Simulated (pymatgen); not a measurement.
# LiCaAlF₆ seen with X-rays and with neutrons

LiCaAlF₆ in the trigonal space group P3̄1c, a = 4.996 Å and c = 9.636 Å. Both patterns were computed from this one structure by kinematic theory, for Cu Kα₁ radiation (1.5406 Å) and neutrons of 1.622 Å (nuclear scattering alone). The axis d doesn’t depend on the wavelength, so lines of the same planes stand at the same place.

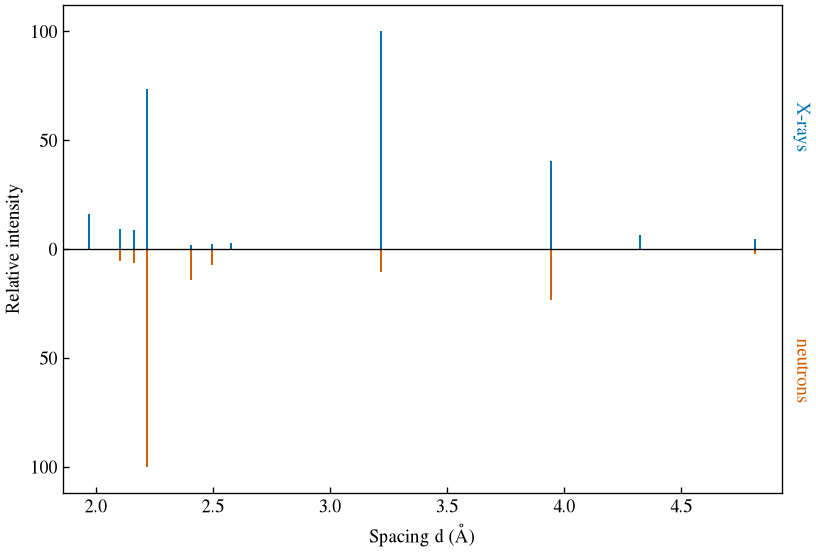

In the range that both cover, (102) (d = 3.219 Å) is the strongest line with X-rays and (21̄2) (d = 2.218 Å) with neutrons. (21̄2) goes from 73 % with X-rays to 100 % with neutrons. (102) goes from 100 % with X-rays to 11 % with neutrons. X-rays scatter from electrons, so Ca with 20 of them outweighs Li with 3, and the atoms' scattering falls off towards small d. Neutrons scatter from nuclei, without such a fall-off, and with scattering lengths that have nothing to do with the number of electrons: 4.7 fm for Ca, 3.4 fm for Al, 5.7 fm for F and −1.9 fm for Li. The negative sign of Li means a phase opposite to that of the other nuclei. The X-ray pattern was computed with B factors of 1.0 to 2.0 Å², the neutron pattern with B factors of 0.6 to 1.1 Å². Both patterns are scaled to their strongest line in the range shown; lines under about 2 % are missing.

Measured cost of the runs behind these results (pymatgen, LiCaAlF6), all on 1 thread of Arm Neoverse V2, shared host:

| run | wall time |
| --- | --- |
| X-ray powder pattern | 1.3 s |
| neutron powder pattern | 1.3 s |
